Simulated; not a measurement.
# Geometry relaxation of ThIrSi

System: ThIrSi (I4₁md, 6 atoms in the cell).
Method: DFT PBE, scalar-relativistic, plane waves, PAW, no spin polarisation.

The structure derives from a Materials Project entry. It belongs to a series of runs on one base structure; here: volume 20.987 Å³/atom. Figures and captions count atoms from 1; the log counts them from 0 in places.

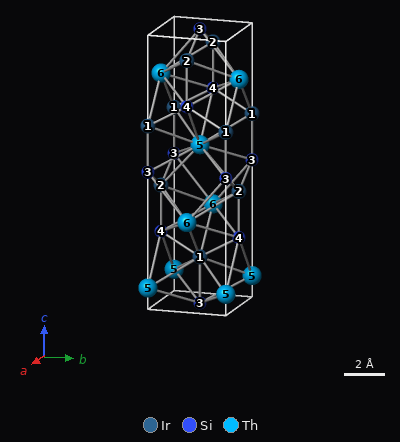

Fig. 1: The structure as given in the input (ball-and-stick view of the cell 2 times as large as that of the calculation, set on its symmetry axes, seen slightly off an axis; atoms are numbered from 1 in the order of the input).

Input
```yaml
crystal:
  lattice:
    - [-2.092577531, 2.092577531, 7.1890203842]
    - [2.092577531, -2.092577531, 7.1890203842]
    - [2.092577531, 2.092577531, -7.1890203842]
  atoms:
    - { symbol: Ir, position: [0.668818429, 0.668818429, 0.0] }
    - { symbol: Ir, position: [0.418818429, 0.918818429, 0.5] }
    - { symbol: Si, position: [0.5003007563, 0.5003007563, 0.0] }
    - { symbol: Si, position: [0.2503007563, 0.7503007563, 0.5] }
    - { symbol: Th, position: [0.0778808147, 0.0778808147, 0.0] }
    - { symbol: Th, position: [0.8278808147, 0.3278808147, 0.5] }
basis:
  ecutwfc: 420
  ecutrho_ratio: 4
kpoints:
  mp_grid: { grid: [8, 8, 8] }
hamiltonian:
  xc: pbe
scf:
  occupations: { method: gaussian, width: 0.05 }
output:
  forces: true
  stress: true
  eigenvalues: true
relax:
  f_tol: 0.01
  max_steps: 40
  cell: { stress_tol: 0.1, fix: [volume] }
```

Machine: 8 threads of Arm Neoverse V1, 24 GiB of memory available, shared host.

Launch command:
```bash
dft run input.yaml --threads 8 --pin off --max-ram 12288MiB --backend cpu --events-out ev --progress --plain --runs-dir out
```

Log
```
basis.fft_grid_basis auto: the FFT boxes are laid along the combinations [[1, 0, 1], [0, 1, 1], [0, 0, 1]] of the cell's own vectors, 4.185, 4.185 and 7.774 Å long. The dense box has 30×30×54 points. Along the cell's own vectors, as sized, it would have 54×54×54, 3.24 times as many. Of the 8 symmetry operations that the crystal satisfies within crystal.symmetry.tolerance (time reversal apart; of a slab, those that keep its plane) the dense box along the cell's own vectors carries 8, and the one as laid loses 6 of those. basis.fft_grid_basis: typed keeps the cell's own vectors: state it where this run's energies or levels are differenced outside the engine with another run's, or held beside a run that keeps those vectors.
Engine: dft, aarch64-unknown-linux-gnu
Pseudopotentials: kind: paw
Pseudopotential: Ir, paw, valence charge 17, recommended cutoff 420 eV (normal), Ir.paw
Pseudopotential: Si, paw, valence charge 4, recommended cutoff 420 eV (normal), Si.paw
Pseudopotential: Th, paw, valence charge 12, recommended cutoff 420 eV (normal), Th.paw
Functional definition: PBE
  parameter kappa = 0.804
  parameter beta = 0.06672455060314922
  exchange = pbe_x(kappa = kappa, mu = beta*pi^2/3)
  correlation = pbe_c(beta = beta)
Crystal: 6 atoms, lattice volume = 125.919 Å³
Basis set: ecut = 420 eV, 2429 PW (Γ), FFT grids on a1+a3, a2+a3, a3, exchange–correlation on 60×60×108 points (8 copies of the dense FFT grid, shifted against one another)
Bands: 40, of which v1, the nominal top of the filled ones, is band 33 counted from 1 (32 counted from 0)
Symmetry: 8 space group operations
Space group: I41md (ITA 109), of the structure as read, at distance tolerance 5.0e-5 Å
k-points: 59 of 512 (time reversal used)
Non-local potential: Ir, projectors of the file, l = 0: 3, l = 1: 2, l = 2: 2, l = 3: 1
Non-local potential: Si, projectors of the file, l = 0: 2, l = 1: 2, l = 2: 2
Non-local potential: Th, projectors of the file, l = 0: 3, l = 1: 2, l = 2: 2, l = 3: 3
PAW form: soft (Blöchl's): semilocal exchange-correlation on the pseudo side does not see the compensation charge
PAW one-centre angular grid: Ir, 590 points (default); XC on 64 Gauss nodes
PAW one-centre angular grid: Si, 110 points (default); XC on 64 Gauss nodes
PAW one-centre angular grid: Th, 590 points (default); XC on 64 Gauss nodes
Initial density: superposition of atomic densities (neutral atoms: chi_scale 0, normalization atom), corrected by the library's trained network
Initial wavefunctions: pseudopotential atomic-orbital guess
Functional: x = pbe(κ = 0.804, μ = 0.2195149727645171), c = pbe(β = 0.06672455060314922)
SCF iter   1: F=—  HF=-51615.664521 eV  |F-HF|=—  |Δ(HF+E_count)|=         —  Δρ=5.73e-3  dr2=3.26e-2  ethr=1.77e-3  ⟨swp⟩=6.0  Hψ=9583  notcnv=0
preconditioner: auto → Kerker (q_TF=auto, 2.450 Å⁻¹)  [metal: Δε(μ)=0.010 eV  Ē_g=8.502 eV  σ=0.050 eV  W_gap=0.11  n_scr=32 (ndim 8)  ℏωp=22.4 eV  f_vac=0.000  D(μ)=4.96/eV (n_scr^D=42)]
SCF iter   2: F=—  HF=-51615.664451 eV  |F-HF|=—  |Δ(HF+E_count)|=   6.99e-5  Δρ=3.13e-3  dr2=1.06e-2  ethr=4.94e-5  ⟨swp⟩=2.5  Hψ=3891  notcnv=0  defer=129
SCF iter   3: F=—  HF=-51615.664118 eV  |F-HF|=—  |Δ(HF+E_count)|=   3.32e-4  Δρ=1.44e-3  dr2=3.19e-3  ethr=1.61e-5  ⟨swp⟩=2.1  Hψ=3286  notcnv=0  defer=129
SCF iter   4: F=—  HF=-51615.663734 eV  |F-HF|=—  |Δ(HF+E_count)|=   3.85e-4  Δρ=2.91e-4  dr2=1.86e-4  ethr=4.84e-6  ⟨swp⟩=2.1  Hψ=3005  notcnv=0  defer=129
SCF iter   5: F=—  HF=-51615.663705 eV  |F-HF|=—  |Δ(HF+E_count)|=   2.91e-5  Δρ=8.48e-5  dr2=7.70e-6  ethr=2.81e-7  ⟨swp⟩=2.2  Hψ=3068  notcnv=0  defer=129
SCF iter   6: F=—  HF=-51615.663709 eV  |F-HF|=—  |Δ(HF+E_count)|=   4.20e-6  Δρ=1.84e-5  dr2=5.53e-7  ethr=1.17e-8  ⟨swp⟩=2.1  Hψ=3695  notcnv=0  defer=129
SCF iter   7: F=-51615.663709 eV  HF=-51615.663709 eV  |F-HF|=4.57e-9  |Δ(HF+E_count)|=   3.75e-8  Δρ=3.59e-6  dr2=1.93e-8  ethr=1.52e-10  ⟨swp⟩=13.9  Hψ=11390  notcnv=0
SCF 1 converged in 7 iterations: F = -51615.663709 eV  dr2 = 1.93e-8
  greatest PAW one-centre occupation: 1.000 electrons in one spin orbital (limit 2), on the Ir atom at site 1 (counted from 0), in its partial waves of l = 0
relax step   1: F+E_penalty+E_count = -51615.66370884 eV  Δ(F+E_penalty+E_count) = +0.000e0 eV  max|allowed force component| = 1.046e-2 eV/Å  Δτ_max = 0.0000 Å  P = +0.546 GPa  Ω = 125.919 Å³  fix = [volume]  reactions: volume +0.546 GPa  (7 SCF iters, dr2 threshold 1.00e-7 eV, accepted)
Initial density: handed on by an earlier stage of this run
Initial wavefunctions: those handed on with the density
iter 1 solved again at ethr=6.29e-8 eV; its pass at ethr=3.10e-3 eV (dr2=4.15e-5 eV) is discarded
SCF iter   1: F=—  HF=-51615.663776 eV  |F-HF|=—  |Δ(HF+E_count)|=         —  Δρ=1.73e-4  dr2=4.75e-5  ethr=6.29e-8  ⟨swp⟩=2.4  Hψ=13072  notcnv=0
preconditioner: auto → Kerker (q_TF=auto, 2.450 Å⁻¹)  [metal: Δε(μ)=0.022 eV  Ē_g=8.513 eV  σ=0.050 eV  W_gap=0.23  n_scr=32 (ndim 8)  ℏωp=22.4 eV  f_vac=0.000  D(μ)=5.00/eV (n_scr^D=42)]
SCF iter   2: F=—  HF=-51615.663775 eV  |F-HF|=—  |Δ(HF+E_count)|=   1.15e-6  Δρ=9.94e-5  dr2=1.71e-5  ethr=6.29e-8  ⟨swp⟩=1.0  Hψ=2360  notcnv=0
SCF iter   3: F=—  HF=-51615.663763 eV  |F-HF|=—  |Δ(HF+E_count)|=   1.19e-5  Δρ=4.07e-5  dr2=4.00e-6  ethr=2.59e-8  ⟨swp⟩=2.0  Hψ=3323  notcnv=0
SCF iter   4: F=—  HF=-51615.663761 eV  |F-HF|=—  |Δ(HF+E_count)|=   1.68e-6  Δρ=1.09e-5  dr2=1.67e-7  ethr=6.06e-9  ⟨swp⟩=2.0  Hψ=3186  notcnv=0
SCF iter   5: F=—  HF=-51615.663761 eV  |F-HF|=—  |Δ(HF+E_count)|=   2.94e-8  Δρ=3.69e-6  dr2=1.81e-8  ethr=2.52e-10  ⟨swp⟩=2.0  Hψ=3808  notcnv=0
SCF iter   6: F=-51615.663761 eV  HF=-51615.663761 eV  |F-HF|=2.04e-10  |Δ(HF+E_count)|=   3.11e-9  Δρ=6.90e-7  dr2=7.52e-10  ethr=1.04e-11  ⟨swp⟩=5.8  Hψ=8982  notcnv=0
SCF 2 converged in 6 iterations: F = -51615.663761 eV  dr2 = 7.52e-10
relax step   2: F+E_penalty+E_count = -51615.66376099 eV  Δ(F+E_penalty+E_count) = -5.215e-5 eV  max|allowed force component| = 4.675e-3 eV/Å  Δτ_max = 0.0016 Å  P = +0.527 GPa  Ω = 125.919 Å³  energy of the carried Pulay correction = +3.044e-16 eV  fix = [volume]  reactions: volume +0.527 GPa  (6 SCF iters, dr2 threshold 6.84e-9 eV, accepted)
Initial wavefunctions: pseudopotential atomic-orbital guess (no wavefunctions were taken with the density)
iter 1 solved again at ethr=3.00e-7 eV; its pass at ethr=3.10e-3 eV (dr2=1.98e-4 eV) is discarded
SCF iter   1: F=—  HF=-51615.663752 eV  |F-HF|=—  |Δ(HF+E_count)|=         —  Δρ=1.94e-6  dr2=2.85e-9  ethr=3.00e-7  ⟨swp⟩=3.4  Hψ=15538  notcnv=0
eigensolver tolerance schedule: the retry pair's looser diagonalisation over-reported the residual by 69554.18 of it (diagonalisation noise at an unbounded share of the residual, at the tolerance the schedule requests for it); recorded, not acted on — ethr = c·dr2/N_el stays at c = 1.0e-1
preconditioner: auto → Kerker (q_TF=auto, 2.450 Å⁻¹)  [metal: Δε(μ)=0.021 eV  Ē_g=8.513 eV  σ=0.050 eV  W_gap=0.23  n_scr=32 (ndim 8)  ℏωp=22.4 eV  f_vac=0.000  D(μ)=5.00/eV (n_scr^D=42)]
SCF iter   2: F=—  HF=-51615.663758 eV  |F-HF|=—  |Δ(HF+E_count)|=   6.18e-6  Δρ=9.50e-7  dr2=7.15e-10  ethr=4.31e-12  ⟨swp⟩=4.1  Hψ=7464  notcnv=0
SCF iter   3: F=—  HF=-51615.663758 eV  |F-HF|=—  |Δ(HF+E_count)|=  2.91e-11  Δρ=6.08e-7  dr2=3.07e-10  ethr=1.00e-12  ⟨swp⟩=10.1  Hψ=9758  notcnv=0
SCF iter   4: F=-51615.663758 eV  HF=-51615.663758 eV  |F-HF|=5.82e-11  |Δ(HF+E_count)|=  5.82e-11  Δρ=1.88e-7  dr2=8.07e-11  ethr=1.00e-12  ⟨swp⟩=4.0  Hψ=7494  notcnv=0
SCF 3 converged in 4 iterations: F = -51615.663758 eV  dr2 = 8.07e-11
  greatest PAW one-centre occupation: 1.000 electrons in one spin orbital (limit 2), on the Ir atom at site 0 (counted from 0), in its partial waves of l = 0
relax step   3: F+E_penalty+E_count = -51615.66375784 eV  Δ(F+E_penalty+E_count) = +3.148e-6 eV  max|allowed force component| = 4.685e-3 eV/Å  Δτ_max = 0.0000 Å  P = +0.527 GPa  Ω = 125.919 Å³  fix = [volume]  reactions: volume +0.527 GPa  stress off target by 1.16e-2 GPa on what of the cell is left free  SCF on the basis re-selected at this cell (its energy is not comparable with the rows above)  (4 SCF iters)
```

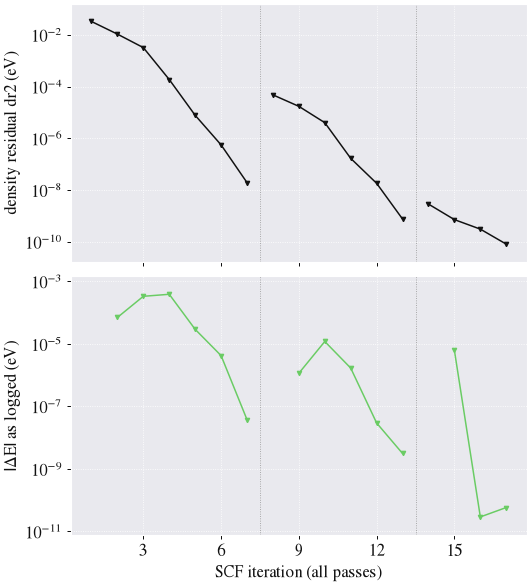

Fig. 2: Convergence of the self-consistent field: density residual dr2 and size of the energy change against the SCF iteration. The dotted lines part the SCF passes of the relaxation: geometry steps, rejected trials and re-solves on a re-selected basis. The passes take 7, 6 and 4 iterations.

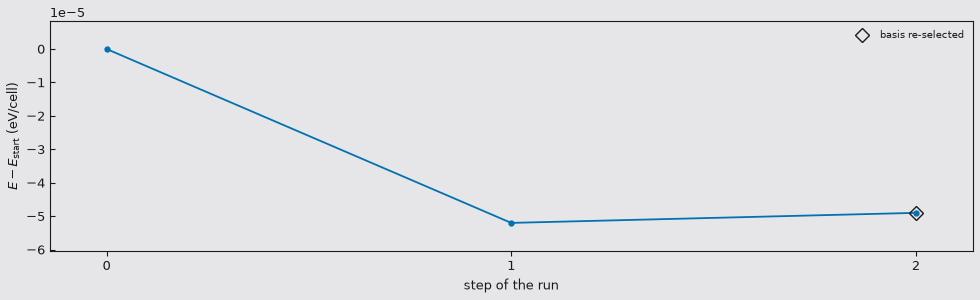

Fig. 3: Progress of the relaxation, step by step (the first geometry is step 0 here and step 1 in the log). The energy falls by 0.1 meV per cell of the calculation in 1 geometry step. The largest force component goes from 0.01 to 0.0047 eV/Å. The pressure goes from 0.55 to 0.53 GPa. No atom moves by more than 0.005 Å relative to the cell. The space group stays I4_1md (No. 109). A last SCF at the same geometry on a re-selected plane-wave basis shifts the energy by +0.0 meV per cell of the calculation. (Atoms are counted from 1 in the order of the input.)

```
basis re-selected at this cell: Δ(F+E_penalty+E_count) = +3.148e-6 eV, ΔP = +0.000 GPa vs the last step (what re-selecting the basis moved, of the pressure what is left beyond the Pulay correction that the steps carried, after the strain that the cell walked since its last selection, with what the two solves' SCF thresholds leave and, on support functions, any second-order correction that the steps lacked; it is no measure of the basis error at this ecutwfc). This SCF's stress stands 1.16e-2 GPa from its target on what of the cell is left free (relax.cell.stress_tol is 1.00e-1 GPa) and its largest allowed force component is 4.69e-3 eV/Å (relax.f_tol is 1.00e-2 eV/Å): within both
SCF converged after 4 iterations
Free energy (F): -51615.663758 eV
Harris-Foulkes:  -51615.663758 eV  (|F-HF|=5.82e-11)
Internal energy: -51615.657504 eV  (E = F + TS)
E sigma→0 (E₀):  -51615.660631 eV
Entropy (-TS):   -0.006254 eV (-1.042 meV/atom)
Fermi energy:    15.756839 eV
--- Per-component energies (eV) ---
  E_band       = -391.319100
  E_kinetic    = 1782.489560
  E_local      = -4542.910507  (includes V_loc(G=0)·N_el)
  E_nonlocal   = 515.020450
  E_hartree    = 1734.778557
  E_xc         = -1426.938113
  E_vxc        = -1052.465210  (∫ρ·V_xc dr)
  E_paw        = -43570.187869  (= ΣΔE_a)
  E_vpaw       = -563.010053  (= ΣTr[D̂ρ^β])
  E_aug_tail   = 0.000132  (compensation charges beyond the density's cutoff)
  E_ewald      = -6107.909713
  E_smearing   = -0.006254  (= −TS)
  E_closure    = 0.000000  (closes the sum)
  Σ components = -51615.663758   (vs F -51615.663758, Δ=0.00e0)
--- Forces (eV/Å), atoms counted from 1 ---
  atom   1  Ir     0.00000000     0.00000000    -0.00468523
  atom   2  Ir     0.00000000     0.00000000    -0.00468523
  atom   3  Si    -0.00000000    -0.00000000     0.00381703
  atom   4  Si     0.00000000     0.00000000     0.00381703
  atom   5  Th     0.00000000     0.00000000     0.00086777
  atom   6  Th     0.00000000    -0.00000000     0.00086777
  max |Σ_I F_I| component: 8.50e-7 eV/Å
--- Stress (GPa, compression-positive) ---
        0.521242      -0.000000       0.000000
       -0.000000       0.521242       0.000000
        0.000000       0.000000       0.538698
  P = ⅓ Tr σ = 0.5271 GPa (5.271 kbar)
--- Band table (eV; the first three rows and the last of 59) ---
  k-point 0: bands = ["-75.9441", "-75.9440", "-32.9260", "-32.9210", "-32.9156", "-32.9156", "-32.7696", "-32.7696", "-23.5662", "-23.5403", "-1.9672", "-1.4271", "-1.4271", "-1.3893", "-1.3893", "-1.3412", "5.8582", "7.8599", "10.2825", "10.9909", "11.8255", "11.8255", "11.9757", "12.3453", "12.8458", "12.8458", "12.8535", "13.2097", "13.4805", "15.1771", "15.1771", "15.6155", "16.1651", "16.1651", "16.1988", "16.2285", "17.6954", "17.6954", "18.0711", "18.1197"]
  k-point 1: bands = ["-75.9441", "-75.9440", "-32.9256", "-32.9211", "-32.9161", "-32.9160", "-32.7700", "-32.7699", "-23.5614", "-23.5384", "-1.9198", "-1.5011", "-1.4838", "-1.4777", "-1.4410", "-1.3343", "6.2513", "7.8799", "10.5296", "11.1266", "11.5242", "11.7435", "12.0501", "12.3202", "12.6842", "12.8882", "13.0963", "13.1961", "13.4491", "14.4956", "15.0557", "15.7740", "15.8437", "16.2478", "16.4428", "16.5303", "17.6062", "17.7295", "18.0084", "18.1489"]
  k-point 2: bands = ["-75.9440", "-75.9440", "-32.9247", "-32.9214", "-32.9170", "-32.9170", "-32.7709", "-32.7706", "-23.5500", "-23.5343", "-1.8170", "-1.6616", "-1.6194", "-1.6010", "-1.5487", "-1.3542", "7.0260", "7.8810", "10.7193", "11.1669", "11.5048", "11.8692", "11.9632", "12.2884", "12.7599", "12.9239", "13.0515", "13.3464", "13.9161", "14.2538", "14.4886", "15.1776", "15.6252", "15.9708", "16.8210", "16.8621", "17.6221", "17.6485", "17.8844", "18.0457"]
  k-point 58: bands = ["-75.9440", "-75.9440", "-32.9235", "-32.9235", "-32.9156", "-32.9156", "-32.7696", "-32.7696", "-23.5533", "-23.5533", "-1.6738", "-1.6738", "-1.4497", "-1.4497", "-1.3661", "-1.3661", "6.7462", "6.7462", "10.6674", "10.6674", "11.6798", "11.6798", "12.3484", "12.3484", "13.0222", "13.0222", "13.0719", "13.0719", "14.1565", "14.1565", "15.1428", "15.1428", "16.1513", "16.1513", "16.5083", "16.5083", "17.8033", "17.8033", "18.0928", "18.0928"]
--- Relaxed structure (2 steps of the walk, 2 accepted, 1 SCFs on fresh bases) ---
  F+E_penalty+E_count = -51615.66375784 eV   max|allowed force component| = 4.685e-3 eV/Å   (the final SCF, on the basis selected at the relaxed cell)
  cell:  # Å, volume = 125.9195 Å³
    - [-2.0919584758061514, 2.0919584758061514, 7.193275783093604]
    - [2.0919584758061514, -2.0919584758061514, 7.193275783093604]
    - [2.0919584758061514, 2.0919584758061514, -7.193275783093604]
  atoms:
    - { symbol: Ir, position: [0.6687186619214713, 0.6687186619214713, -2.1382730182653476e-35] }
    - { symbol: Ir, position: [0.41871866192147145, 0.9187186619214714, 0.5] }
    - { symbol: Si, position: [0.5002863706175336, 0.5002863706175336, 3.0506066998193172e-34] }
    - { symbol: Si, position: [0.2502863706175336, 0.7502863706175336, 0.5] }
    - { symbol: Th, position: [0.07799496746099492, 0.07799496746099492, -3.533600127152627e-35] }
    - { symbol: Th, position: [0.827994967460995, 0.32799496746099505, 0.5] }
```

Trajectory as extended XYZ (Å, eV, eV/Å), 3 frames, from step=1 to step=3
```
6
Lattice="-2.0926 2.0926 7.1890 2.0926 -2.0926 7.1890 2.0926 2.0926 -7.1890" Properties=species:S:1:pos:R:3:forces:R:3 step=1 energy=-51615.66371 pressure_GPa=0.55
Ir    0.0000    0.0000    9.6163    0.0000   0.0000  -0.0105
Ir    2.0926    0.0000    6.0218    0.0000   0.0000  -0.0105
Si    0.0000    0.0000    7.1933    0.0000   0.0000   0.0036
Si    2.0926    0.0000    3.5988    0.0000   0.0000   0.0036
Th    0.0000    0.0000    1.1198    0.0000   0.0000   0.0069
Th    0.0000    2.0926    4.7143    0.0000   0.0000   0.0069
6
Lattice="-2.0920 2.0920 7.1933 2.0920 -2.0920 7.1933 2.0920 2.0920 -7.1933" Properties=species:S:1:pos:R:3:forces:R:3 step=2 energy=-51615.66376 pressure_GPa=0.53
Ir    0.0000    0.0000    9.6206    0.0000   0.0000  -0.0047
Ir    2.0920    0.0000    6.0239    0.0000   0.0000  -0.0047
Si    0.0000    0.0000    7.1974    0.0000   0.0000   0.0038
Si    2.0920    0.0000    3.6008    0.0000   0.0000   0.0038
Th    0.0000    0.0000    1.1221    0.0000   0.0000   0.0009
Th    0.0000    2.0920    4.7187    0.0000   0.0000   0.0009
6
Lattice="-2.0920 2.0920 7.1933 2.0920 -2.0920 7.1933 2.0920 2.0920 -7.1933" Properties=species:S:1:pos:R:3:forces:R:3 step=3 energy=-51615.66376 pressure_GPa=0.53
Ir    0.0000    0.0000    9.6206    0.0000   0.0000  -0.0047
Ir    2.0920    0.0000    6.0239    0.0000   0.0000  -0.0047
Si    0.0000    0.0000    7.1974    0.0000   0.0000   0.0038
Si    2.0920    0.0000    3.6008    0.0000   0.0000   0.0038
Th    0.0000    0.0000    1.1221    0.0000   0.0000   0.0009
Th    0.0000    2.0920    4.7187    0.0000   0.0000   0.0009
```

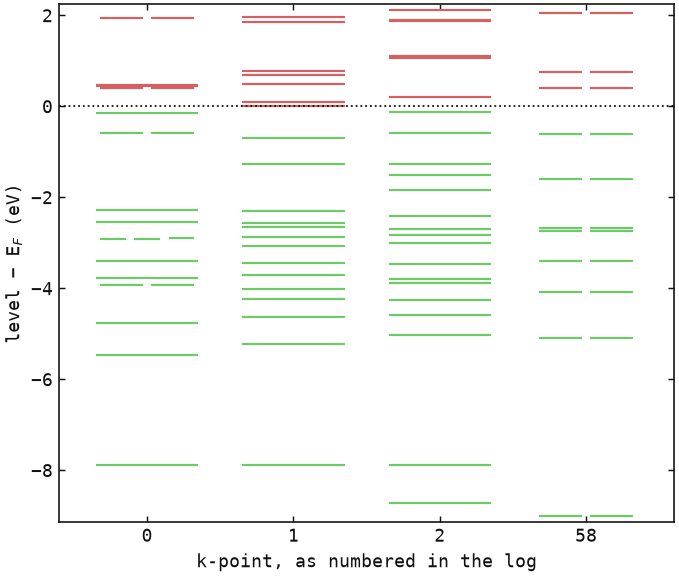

Fig. 4: Kohn–Sham levels near the Fermi level (dotted) at the few k-points that the log prints; levels within 0.02 eV of each other stand side by side. The system is metallic on the full mesh.

Results in brief

```tsv
quantity	value
outcome	converged
space group (tolerance 0.01 Å)	I4₁md (109)
electrons treated	66
free energy	−51615.6638 eV
Fermi energy	15.757 eV
gap on the k-point mesh	none (metallic)
pressure	0.53 GPa
final volume	125.92 Å³
largest force (length of the vector) at the end	0.005 eV/Å
final cell	a = 7.778 Å, b = 7.778 Å, c = 7.778 Å, α = 148.80°, β = 148.80°, γ = 44.71°
wall time	16 s (CPU time 2 min)
peak memory	0.71 GiB
```

Spin–orbit coupling is left out, which matters for Ir and Th.
